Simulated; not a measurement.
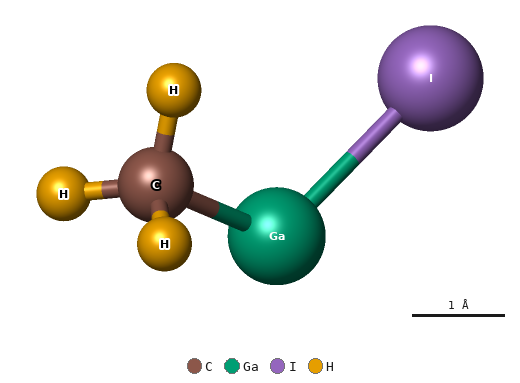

Fig. 1: The structure (ball-and-stick view, seen at an oblique angle). Sticks mark near contacts.

# Single-point calculation, with input and output: CH3GaI

The run: single-point calculation of CH3GaI, multiplicity 2, SMILES [CH3][Ga][I]. Method and program: UKS r2SCAN0-d3bjatm/STO-3G.

The geometry comes from this level: PBE0-D4/def2-TZVP. Figures and captions count atoms from 1; the log counts them from 0 in places.

**Input file**
```yaml
crystal:
  periodic: [false, false, false]
  atoms:
    - {symbol: C, position_ang: [-0.485999, 0.443378, -0.408368]}
    - {symbol: Ga, position_ang: [-0.030302, -0.678051, 1.186402]}
    - {symbol: I, position_ang: [2.269999, -1.756221, 1.246646]}
    - {symbol: H, position_ang: [-1.349755, 0.009649, -0.914948]}
    - {symbol: H, position_ang: [0.374968, 0.464572, -1.077278]}
    - {symbol: H, position_ang: [-0.736812, 1.452771, -0.078655]}
basis:
  gaussian: {orbitals: STO-3G}
magnetization: {spin_polarized: true, initial_magnetization: 1}
hamiltonian: {xc: {name: r2SCAN0}, dispersion: d3bjatm}
output: {forces: true}
```

Run as:
```bash
dft run in.yaml --threads 4 --pin off --events-out ev --progress --plain --max-ram 10444MiB
```

**What the program printed**
```
Functional definition: r2SCAN0
  name "r2SCAN0"
  cite "Bursch, Neugebauer, Ehlert & Grimme, J. Chem. Phys. 156, 134105 (2022) doi:10.1063/5.0086040"
  cite "Furness, Kaplan, Ning, Perdew & Sun, J. Phys. Chem. Lett. 11, 8208 (2020) doi:10.1021/acs.jpclett.0c02405"
  cite "Furness, Kaplan, Ning, Perdew & Sun, J. Phys. Chem. Lett. 11, 9248 (2020) doi:10.1021/acs.jpclett.0c03077"
  parent r2scan
  parameter a = 0.25
  parameter k0 = 0.174
  parameter k1 = 0.065
  parameter a1 = 4.9479
  exchange = (1 - a)*r2scan_x(k0 = k0, k1 = k1, a1 = a1) + a*exact_x
  correlation = r2scan_c
576 factors; integrals over basis functions are off by at most 2.8e-5 eV
mean field evaluation 1: about -238931.7354 eV, gradient 2.1e2 eV
mean field evaluation 2: about -239194.4665 eV, gradient 5.3e1 eV
mean field evaluation 4: about -239305.0309 eV, gradient 2.7e1 eV
mean field evaluation 8: about -239321.4594 eV, gradient 9.5e0 eV
mean field evaluation 16: about -239322.3756 eV, gradient 4.0e-2 eV
mean field evaluation 32: about -239322.3772 eV, gradient 6.6e-6 eV
mean field -239322.37718609 eV, -8794.9351430554 hartree, gradient 4.8e-7 eV, S^2 0.754435; 6 other end points of the search recorded, 0 dependent functions left out
the calculation of the forces begins
reference -239322.37719099 eV, -8794.9351432354 hartree; 47, 46 occupied and 6, 7 virtual orbitals, 576 factors
Total energy: -239322.41972267 eV, -8794.9367062458 hartree
Atom 0 at    -0.485999     0.443378    -0.408368 Å, force     1.344849    -1.298473     1.207675 eV/Å
Atom 1 at    -0.030302    -0.678051     1.186402 Å, force    -0.775871     0.539025    -0.327631 eV/Å
Atom 2 at     2.269999    -1.756221     1.246646 Å, force    -0.340012     0.401969    -0.432526 eV/Å
Atom 3 at    -1.349755     0.009649    -0.914948 Å, force     0.056599     0.059007    -0.020124 eV/Å
Atom 4 at     0.374968     0.464572    -1.077278 Å, force    -0.303926     0.339892    -0.362134 eV/Å
Atom 5 at    -0.736812     1.452771    -0.078655 Å, force     0.018361    -0.041420    -0.065260 eV/Å
Dipole moment:    -0.049987     0.206163    -0.320718 e Å
```

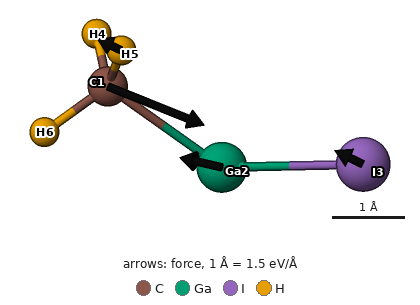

Fig. 2: Forces on the atoms as black arrows (ball-and-stick view, seen at a tilt; atoms are numbered from 1 in the order of the input); the smallest are left out. The largest act on C1 (2.23 eV/Å); Ga2 (1.00 eV/Å); I3 (0.68 eV/Å). The geometry is not a stationary point of this energy.

**Results in brief**

- outcome: converged
- total energy: −239322.4197 eV
- mean-field energy: −239322.3772 eV
- dispersion energy: −0.0425 eV
- ⟨S²⟩: 0.754
- SCF solution under orbital rotations: stable
- largest force (length of the vector): 2.226 eV/Å
- dipole moment: 1.85 D
- hardware: 4 threads of Arm Neoverse V1, 23 GiB of memory available, shared host
- wall time: 13 s (CPU time 48 s)
- peak memory: 0.35 GiB
